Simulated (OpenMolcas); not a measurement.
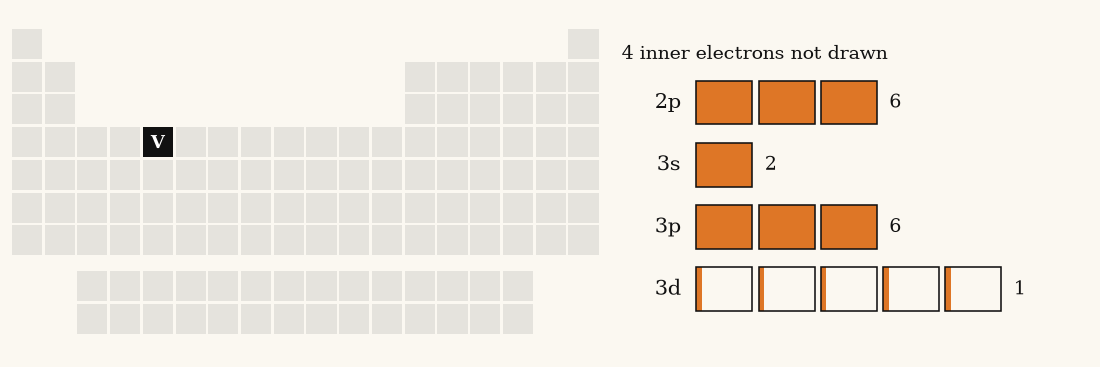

**Figure 1.** Left, the place of vanadium in the periodic table; right, the outer shells of the leading configuration of the lowest level: a box for each of the 2l + 1 orbitals, shaded by the share of the shell that is filled, with the electron count at the right.

V⁴⁺: multiconfigurational calculation

V⁴⁺, among 4 point charges of −0.75 e at 1.75 Å, tetrahedron (Td), whose field is part of the energies. Computed at this level: state-averaged CASSCF, active space 1 electron in the shell 3d, basis ANO-RCC-VDZP, DKH2 scalar Hamiltonian, spin-orbit coupling by RASSI with atomic mean-field integrals (OpenMolcas).

### The program's output (extracts)
```
--- SEWARD ---
Basis set label: V.ANO-RCC...5S4P2D1F.

      Electronic valence basis set:
      ------------------
      Associated Effective Charge  23.000000 au
      Associated Actual Charge     23.000000 au
      Nuclear Model: Point charge

      Shell  nPrim  nBasis  Cartesian Spherical Contaminant
         s      21       5        X
         p      15       4        X
         d      10       2                 X
         f       6       1                 X
                  Relativistic Douglas-Kroll-Hess integrals:
                    - DKH order of Hamiltonian: 2
                    - DKH order of Properties : 0
                  Atomic mean-field integrals
--- RASSCF ---
Wave function specifications:
      -----------------------------

      Number of closed shell electrons          18
      Number of electrons in active shells       1
      Max number of holes in RAS1 space          0
      Max nr of electrons in RAS3 space          0
      Number of inactive orbitals                9
      Number of active orbitals                  5
      Number of secondary orbitals              20
      Spin quantum number                      0.5
      State symmetry                             1
Orbital specifications:
      -----------------------

      Symmetry species                           1
                                                 a
      Frozen orbitals                            0
      Inactive orbitals                          9
      Active orbitals                            5
      RAS1 orbitals                              0
      RAS2 orbitals                              5
      RAS3 orbitals                              0
      Secondary orbitals                        20
      Deleted orbitals                           0
      Number of basis functions                 34
      Number of CSFs                             5
      Number of root(s) required                 5
      Iter CI   SX   CI       RASSCF       Energy    max ROT     max BLB   max BLB  Level Ln srch  Step   QN
          iter iter root      energy       change     param      element    value   shift minimum  type update
 Nr of preliminary CI iterations:   1
        1   1    7    0  -948.04077571    0.00E+00  -3.38E-01*   7  20 1 -5.28E-01*  0.00   0.00    SX    NO
        2   1    6    0  -948.31064444   -2.70E-01*  5.34E-02    8  21 1  8.31E-02*  0.06   0.00    SX    NO
        3   1    5    0  -948.31464697   -4.00E-03* -2.33E-02    9  22 1 -1.18E-02*  0.02   0.00    SX    NO
        4   1    5    0  -948.31499496   -3.48E-04*  8.76E-03    9  22 1  4.74E-03*  0.04   0.00    SX    NO
        5   1    5    0  -948.31504234   -4.74E-05*  2.30E-03    9  22 1 -1.68E-03*  0.03   0.72    QN   YES
        6   1    4    0  -948.31505127   -8.93E-06* -4.52E-04    7  11 1  1.03E-04*  0.03   0.99    QN   YES
        7   1    4    0  -948.31505133   -5.81E-08*  1.54E-04    8  21 1  4.66E-05   0.03   0.67    QN   YES
        8   1    3    0  -948.31505135   -2.33E-08* -5.18E-06    8  13 1  1.97E-05   0.03   1.04    QN   YES
        9   1    3    0  -948.31505135   -4.17E-10   2.07E-06    9  10 1  5.63E-06   0.03   1.34    QN   YES
      Convergence after  9 iterations
       10   1    3    0  -948.31505135   -3.62E-11   2.07E-06   12  25 1  8.24E-08   0.03   1.34    QN   YES
      Natural orbitals and occupation numbers for root  1
      sym 1:   0.000000   0.000000  -0.000000   0.000000   1.000000
      Natural orbitals and occupation numbers for root  2
      sym 1:   0.000000   0.000000   1.000000   0.000000  -0.000000
      Natural orbitals and occupation numbers for root  3
      sym 1:   1.000000   0.000000  -0.000000   0.000000   0.000000
::    RASSCF root number  1 Total energy:   -948.31851922
::    RASSCF root number  2 Total energy:   -948.31851922
::    RASSCF root number  3 Total energy:   -948.31273943
::    RASSCF root number  4 Total energy:   -948.31273943
::    RASSCF root number  5 Total energy:   -948.31273943
--- RASSI ---
SPIN-FREE ENERGIES:
  (Shifted by EMIN (a.u.) =       -948.3185192237)

 SF State       Relative EMIN(au)   Rel lowest level(eV)    D:o, cm**(-1)      L_eff

     1             0.0000000000        0.0000000000              0.0000         2.0
     2             0.0000000000        0.0000000000              0.0000         2.0
     3             0.0057797900        0.1572760988           1268.5173         2.0
     4             0.0057797900        0.1572760988           1268.5173         2.0
     5             0.0057797900        0.1572760988           1268.5173         2.0
     Dipole printing threshold changed to   1.00000000E+00

++ Dipole transition strengths (spin-free states):
   -----------------------------------------------
     for osc. strength at least  1.00000000E+00

  ( Max oscillator strength is only    6.0155985297003717E-009 )
--
Eigenvalues of complex Hamiltonian:
   -----------------------------------
  (Shifted by EMIN (a.u.) =       -948.3185192237)

 SO State       Relative EMIN(au)   Rel lowest level(eV)    D:o, cm**(-1)     J-value

     1            -0.0003136817        0.0000000000              0.0000         1.7
     2            -0.0003136817        0.0000000000              0.0000         1.4
     3            -0.0003136817        0.0000000000              0.0000         1.4
     4            -0.0003136817        0.0000000000              0.0000         1.5
     5             0.0055549019        0.1596922954           1288.0052         1.9
     6             0.0055549019        0.1596922954           1288.0052         1.9
     7             0.0055549019        0.1596922954           1288.0052         1.5
     8             0.0055549019        0.1596922954           1288.0052         1.5
     9             0.0068569298        0.1951222793           1573.7673         2.0
    10             0.0068569298        0.1951222793           1573.7673         2.0
Weights of the five most important spin-orbit-free states for each spin-orbit state.

 SO State  Total energy (au)           Spin-free states, spin, and weights
 -------------------------------------------------------------------------------------------------------
    1        -0.000314       2 0.5  0.5617    1 0.5  0.3848    5 0.5  0.0302    4 0.5  0.0180    3 0.5  0.0052
    2        -0.000314       2 0.5  0.5116    1 0.5  0.4349    3 0.5  0.0257    4 0.5  0.0216    5 0.5  0.0062
    3        -0.000314       2 0.5  0.6716    1 0.5  0.2749    4 0.5  0.0287    3 0.5  0.0216    5 0.5  0.0031
    4        -0.000314       1 0.5  0.7985    2 0.5  0.1481    5 0.5  0.0318    3 0.5  0.0188    4 0.5  0.0029
    5         0.005555       5 0.5  0.6305    4 0.5  0.1591    3 0.5  0.1569    1 0.5  0.0337    2 0.5  0.0197
    6         0.005555       5 0.5  0.6305    4 0.5  0.1591    3 0.5  0.1569    1 0.5  0.0337    2 0.5  0.0197
    7         0.005555       3 0.5  0.4741    4 0.5  0.4719    2 0.5  0.0337    1 0.5  0.0197    5 0.5  0.0005
    8         0.005555       3 0.5  0.4741    4 0.5  0.4719    2 0.5  0.0337    1 0.5  0.0197    5 0.5  0.0005
    9         0.006857       3 0.5  0.3333    4 0.5  0.3333    5 0.5  0.3333    2 0.5  0.0000    1 0.5  0.0000
   10         0.006857       4 0.5  0.3333    3 0.5  0.3333    5 0.5  0.3333    2 0.5  0.0000    1 0.5  0.0000
 -------------------------------------------------------------------------------------------------------
```

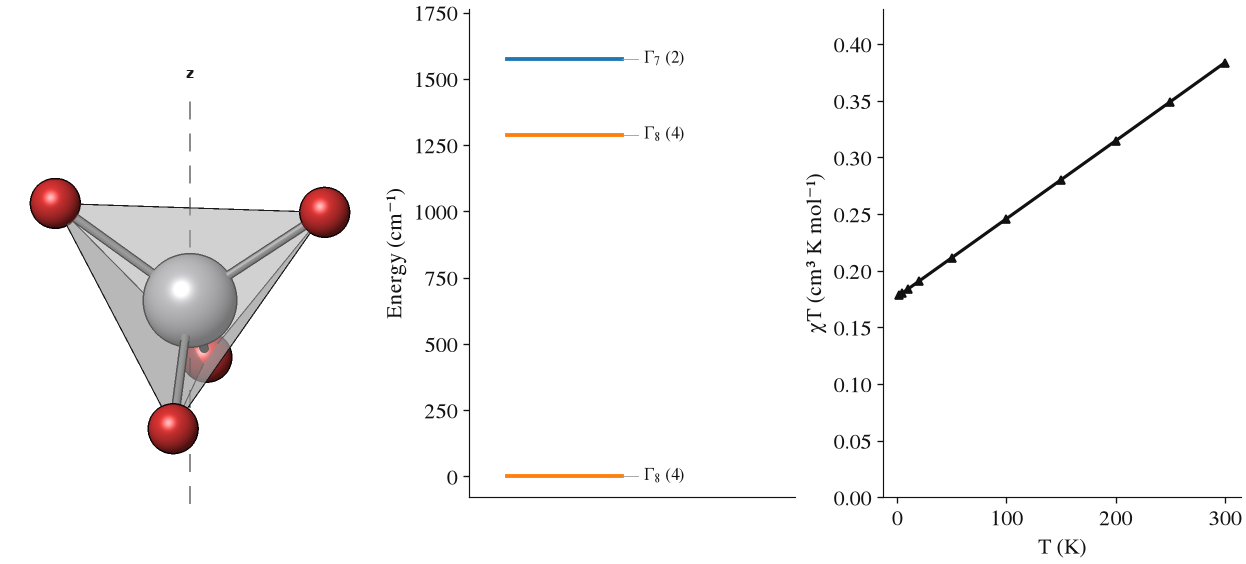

**Figure 2.** V⁴⁺ (3d) among 4 point charges of −0.75 e at 1.75 Å, arranged as: tetrahedron (Td), with its levels and susceptibility. Labels give the representation in O, Td, D4 or D3 as the site allows (double group for half-integer spin) where it could be assigned and, in brackets, the degeneracy; spin-free states, where drawn, share the zero of the spin-orbit levels. Powder susceptibility by Van Vleck's formula. The ground level is Γ₈, 4-fold degenerate, 100 % from states of spin multiplicity 2. The next level lies at 1,290 cm⁻¹ (Γ₈). χT is 0.178 cm³ K mol⁻¹ at 2 K and 0.384 at 300 K, an effective moment of 1.75 μB.

### Input file
```
&GATEWAY
Coord
1

V 0.0 0.0 0.0
Basis=ANO-RCC-VDZP
Group=NoSym
NoMove
AngMom=0.0 0.0 0.0
AMFI
XField
4 Angstrom 0
1.010363 1.010363 1.010363 -0.750000
1.010363 -1.010363 -1.010363 -0.750000
-1.010363 1.010363 -1.010363 -0.750000
-1.010363 -1.010363 1.010363 -0.750000
&SEWARD
&RASSCF
FileOrb=start.orb
Symmetry=1
Spin=2
nActEl=1 0 0
Inactive=9
Ras2=5
CIRoot=5 5 1
SDav=5
CIMx=300
Iter=120 100
PrWF=0.3
OrbListing=Nothing
MaxOrb=0
>>> COPY $Project.JobIph JOB001
&RASSI
NrOfJobIphs=1 5
1 2 3 4 5
IphNames
JOB001
EJob
SpinOrbit
DIPRint=1.0
SOCoupling=1000.0
Subsets=2
Property=9
'ANGMOM' 1 'ANGMOM' 2 'ANGMOM' 3 'MLTPL  1' 1 'MLTPL  1' 2 'MLTPL  1' 3
'AMFI' 1 'AMFI' 2 'AMFI' 3
SOProperty=3
'ANGMOM' 1 'ANGMOM' 2 'ANGMOM' 3
```

The file start.orb holds starting orbitals from an earlier step. A driver script formed the levels outside the program, from RASSI's spin-orbit matrix and the active-space energies, averaged over the components of each term or state.

Run as:
```bash
OMP_NUM_THREADS=1 MOLCAS_MEM=1689 MOLCAS_PROJECT=a pymolcas a.inp > a.log  # once for each step of the input, in one work folder
```

### Summary

- outcome: converged
- energy of the lowest spin-free term: −948.31852 hartree
- energy of the lowest spin-orbit level: −948.31883 hartree
- largest spread among components of a term: 0.0 cm⁻¹
- hardware: 1 thread of Arm Neoverse V1, 24 GiB of memory available, shared host
- wall time: 1.6 s

### Remarks

Caveats: point charges lack covalency, field too small at true ligand charges.
